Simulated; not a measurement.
# ThBr4 (I4_1/amd): the host for defect calculations, part 5 of 5

Aim: the runs on the perfect crystal ThBr4 (I4_1/amd) that a defect calculation needs first.

Plane-wave PAW DFT, PBEsol; relaxation of the host's cell and atoms; PAW set soft_1 (the session's first sound run).

So far. Step 3 (Dielectric tensors of the host): The principal values of the electronic dielectric tensor are 4.38, 4.85 and 4.85. The principal values of the static dielectric tensor are 7.43, 12.45 and 12.45.

## 7. Defect free supercell at the zone centre

Level of this step: plane-wave PAW DFT, PBEsol; single point of the defect-free host, a test of the k-point sampling; PAW set soft_1.

System of this step: ThBr4 (I4_1/amd). The cell holds 80 atoms: 16 Th and 64 Br. Cell: a = 14.884 Å, b = 14.884 Å, c = 14.884 Å, α = 106.6°, β = 106.6°, γ = 115.4°.

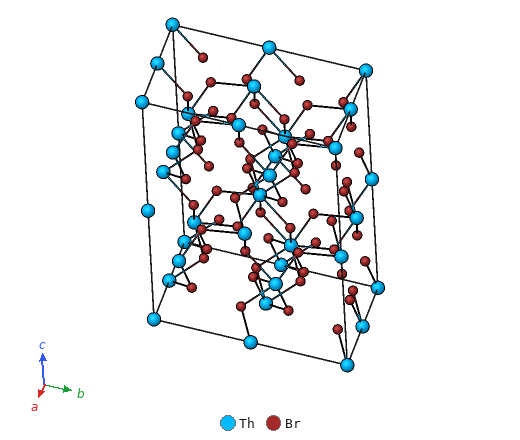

The cell of this step (thorium blue, bromine red). Bonds to atoms that aren't drawn are left out. Some periodic images of atoms are drawn too.

pristine.sampling_gamma/input.yaml reads:

```yaml
crystal:
  lattice:
    - [-8.8966613127, 8.8966613127, 7.9516301766]
    - [8.8966613127, -8.8966613127, 7.9516301766]
    - [8.8966613127, 8.8966613127, -7.9516301766]
  atoms:
    - { symbol: Th, position: [0.375, 0.125, 0.25] }
    - { symbol: Th, position: [0.0, 0.0, 0.0] }
    - { symbol: Br, position: [0.1201461002, 0.4627019394, 0.1574441608] }
    - { symbol: Br, position: [0.3377019394, 0.4302577787, 0.0925558392] }
    - { symbol: Br, position: [0.0372980606, 0.1947422213, 0.1574441608] }
    - { symbol: Br, position: [0.2548538998, 0.1622980606, 0.0925558392] }
    - { symbol: Br, position: [0.0697422213, 0.1622980606, 0.4074441608] }
    - { symbol: Br, position: [0.0372980606, 0.3798538998, 0.3425558392] }
    - { symbol: Br, position: [0.3052577787, 0.4627019394, 0.3425558392] }
    - { symbol: Br, position: [0.3377019394, 0.2451461002, 0.4074441608] }
    - { symbol: Th, position: [0.375, 0.125, 0.75] }
    - { symbol: Th, position: [0.0, 0.0, 0.5] }
    - { symbol: Br, position: [0.1201461002, 0.4627019394, 0.6574441608] }
    - { symbol: Br, position: [0.3377019394, 0.4302577787, 0.5925558392] }
    - { symbol: Br, position: [0.0372980606, 0.1947422213, 0.6574441608] }
    - { symbol: Br, position: [0.2548538998, 0.1622980606, 0.5925558392] }
    - { symbol: Br, position: [0.0697422213, 0.1622980606, 0.9074441608] }
    - { symbol: Br, position: [0.0372980606, 0.3798538998, 0.8425558392] }
    - { symbol: Br, position: [0.3052577787, 0.4627019394, 0.8425558392] }
    - { symbol: Br, position: [0.3377019394, 0.2451461002, 0.9074441608] }
    - { symbol: Th, position: [0.375, 0.625, 0.25] }
    - { symbol: Th, position: [0.0, 0.5, 0.0] }
    - { symbol: Br, position: [0.1201461002, 0.9627019394, 0.1574441608] }
    - { symbol: Br, position: [0.3377019394, 0.9302577787, 0.0925558392] }
    - { symbol: Br, position: [0.0372980606, 0.6947422213, 0.1574441608] }
    - { symbol: Br, position: [0.2548538998, 0.6622980606, 0.0925558392] }
    - { symbol: Br, position: [0.0697422213, 0.6622980606, 0.4074441608] }
    - { symbol: Br, position: [0.0372980606, 0.8798538998, 0.3425558392] }
    - { symbol: Br, position: [0.3052577787, 0.9627019394, 0.3425558392] }
    - { symbol: Br, position: [0.3377019394, 0.7451461001, 0.4074441608] }
    - { symbol: Th, position: [0.375, 0.625, 0.75] }
    - { symbol: Th, position: [0.0, 0.5, 0.5] }
    - { symbol: Br, position: [0.1201461002, 0.9627019394, 0.6574441608] }
    - { symbol: Br, position: [0.3377019394, 0.9302577787, 0.5925558392] }
    - { symbol: Br, position: [0.0372980606, 0.6947422213, 0.6574441608] }
    - { symbol: Br, position: [0.2548538998, 0.6622980606, 0.5925558392] }
    - { symbol: Br, position: [0.0697422213, 0.6622980606, 0.9074441608] }
    - { symbol: Br, position: [0.0372980606, 0.8798538998, 0.8425558392] }
    - { symbol: Br, position: [0.3052577787, 0.9627019394, 0.8425558392] }
    - { symbol: Br, position: [0.3377019394, 0.7451461001, 0.9074441608] }
    - { symbol: Th, position: [0.875, 0.125, 0.25] }
    - { symbol: Th, position: [0.5, 0.0, 0.0] }
    - { symbol: Br, position: [0.6201461002, 0.4627019394, 0.1574441608] }
    - { symbol: Br, position: [0.8377019394, 0.4302577787, 0.0925558392] }
    - { symbol: Br, position: [0.5372980606, 0.1947422213, 0.1574441608] }
    - { symbol: Br, position: [0.7548538999, 0.1622980606, 0.0925558392] }
    - { symbol: Br, position: [0.5697422213, 0.1622980606, 0.4074441608] }
    - { symbol: Br, position: [0.5372980606, 0.3798538998, 0.3425558392] }
    - { symbol: Br, position: [0.8052577787, 0.4627019394, 0.3425558392] }
    - { symbol: Br, position: [0.8377019394, 0.2451461002, 0.4074441608] }
    - { symbol: Th, position: [0.875, 0.125, 0.75] }
    - { symbol: Th, position: [0.5, 0.0, 0.5] }
    - { symbol: Br, position: [0.6201461002, 0.4627019394, 0.6574441608] }
    - { symbol: Br, position: [0.8377019394, 0.4302577787, 0.5925558392] }
    - { symbol: Br, position: [0.5372980606, 0.1947422213, 0.6574441608] }
    - { symbol: Br, position: [0.7548538999, 0.1622980606, 0.5925558392] }
    - { symbol: Br, position: [0.5697422213, 0.1622980606, 0.9074441608] }
    - { symbol: Br, position: [0.5372980606, 0.3798538998, 0.8425558392] }
    - { symbol: Br, position: [0.8052577787, 0.4627019394, 0.8425558392] }
    - { symbol: Br, position: [0.8377019394, 0.2451461002, 0.9074441608] }
    - { symbol: Th, position: [0.875, 0.625, 0.25] }
    - { symbol: Th, position: [0.5, 0.5, 0.0] }
    - { symbol: Br, position: [0.6201461002, 0.9627019394, 0.1574441608] }
    - { symbol: Br, position: [0.8377019394, 0.9302577787, 0.0925558392] }
    - { symbol: Br, position: [0.5372980606, 0.6947422213, 0.1574441608] }
    - { symbol: Br, position: [0.7548538999, 0.6622980606, 0.0925558392] }
    - { symbol: Br, position: [0.5697422213, 0.6622980606, 0.4074441608] }
    - { symbol: Br, position: [0.5372980606, 0.8798538998, 0.3425558392] }
    - { symbol: Br, position: [0.8052577787, 0.9627019394, 0.3425558392] }
    - { symbol: Br, position: [0.8377019394, 0.7451461001, 0.4074441608] }
    - { symbol: Th, position: [0.875, 0.625, 0.75] }
    - { symbol: Th, position: [0.5, 0.5, 0.5] }
    - { symbol: Br, position: [0.6201461002, 0.9627019394, 0.6574441608] }
    - { symbol: Br, position: [0.8377019394, 0.9302577787, 0.5925558392] }
    - { symbol: Br, position: [0.5372980606, 0.6947422213, 0.6574441608] }
    - { symbol: Br, position: [0.7548538999, 0.6622980606, 0.5925558392] }
    - { symbol: Br, position: [0.5697422213, 0.6622980606, 0.9074441608] }
    - { symbol: Br, position: [0.5372980606, 0.8798538998, 0.8425558392] }
    - { symbol: Br, position: [0.8052577787, 0.9627019394, 0.8425558392] }
    - { symbol: Br, position: [0.8377019394, 0.7451461001, 0.9074441608] }
basis:
  ecutwfc: 420
  xc_grid: 2
hamiltonian:
  xc: pbesol
  pseudopotentials: { kind: paw, paw: { folder: soft_1 }, xc_functional: pbe }
kpoints:
  mp_grid: { grid: [1, 1, 1] }
scf:
  occupations: { method: fermi_dirac, width: 0.01 }
  max_iter: 100
  lower_state_search: "off"
checkpoint:
  write: "../pristine.sampling_gamma.run"
  compress: false
  write_wavefunctions: false
  write_every: 100000
```

On the command line:

```sh
dft run input.yaml --threads 4 --pin off --max-ram 17899MiB --backend cpu --events-out ev --progress --plain --runs-dir out
```

Numbers of over 12 decimals in the logs are rounded to 6 here.

Log:

```text
[...]
Crystal: 80 atoms, lattice volume = 2517.505 Å³
Basis set: ecut = 420 eV, 49135 PW (Γ), exchange–correlation on 200×200×200 points (8 copies of the dense FFT grid, shifted against one another)
Bands: 400, of which v1, the nominal top of the filled ones, is band 320 counted from 1 (319 counted from 0)
Symmetry: 128 space group operations
[...]
k-points: 1
[...]
SCF iter   1: F=—  HF=-384317.613249 eV  |F-HF|=—  |Δ(HF+E_count)|=         —  Δρ=8.40e-2  dr2=6.30e2  ethr=3.10e-3  ⟨swp⟩=5.0  Hψ=1390  notcnv=0
[...]
SCF iter  10: F=-384259.047230 eV  HF=-384259.047230 eV  |F-HF|=2.10e-8  |Δ(HF+E_count)|=   1.85e-7  Δρ=1.06e-6  dr2=4.70e-8  ethr=1.56e-11  ⟨swp⟩=2.0  Hψ=1371  notcnv=0
SCF 1 converged in 10 iterations: F = -384259.047230 eV  dr2 = 4.70e-8
[...]
SCF converged after 10 iterations
Free energy (F): -384259.047230 eV
[...]
Internal energy: -384259.047230 eV  (E = F + TS)
E sigma→0 (E₀):  -384259.047230 eV
Fermi energy:    6.095211 eV
[...]
```

It took 29 s on 4 threads of Arm Neoverse V2, shared host; peak memory 2.9 GiB.

## 8. Results

```json
{
  "primitive cell vectors, lengths": "7.442, 7.442, 7.442 Å",
  "electronic dielectric constant": "principal values (4.38, 4.85, 4.85)",
  "static dielectric constant": "principal values (7.43, 12.45, 12.45)",
  "gap on the k-mesh of the response run (PBEsol)": "2.91 eV",
  "supercell relaxed in its symmetry less the displaced and relaxed one": "0.001 eV",
  "energy an atom at the zone centre alone less that on the dense mesh": "0.004 eV"
}
```

**Reading.** Step 5: The energy fell by 0.692 eV from the randomly displaced start; against the sites as typed, Br65 ends farthest off, by 0.02 Å, once the mean shift is taken out. The displaced cell ends within 0.01 eV of the symmetric one relaxed in its symmetry, so no lower structure shows in this supercell. The k-mesh can miss the band edges, so this gap is an upper bound at this level. All at zero temperature.

[Logs are printed without paths, hosts, clocks, repeated set-up lines and the standing remarks that a program may print on its own settings, such as how far it seeks lower states.]

[Hosts, paths, dates, database ids (printed as entryN), source tags and the programs' standing remarks are cut or masked in the printed files.]

[Runs of the host that timed out are not shown.]

[For some hosts the program warned that the k-mesh of the response run may be too coarse for force constants and the static dielectric constant; such warnings are not always shown.]
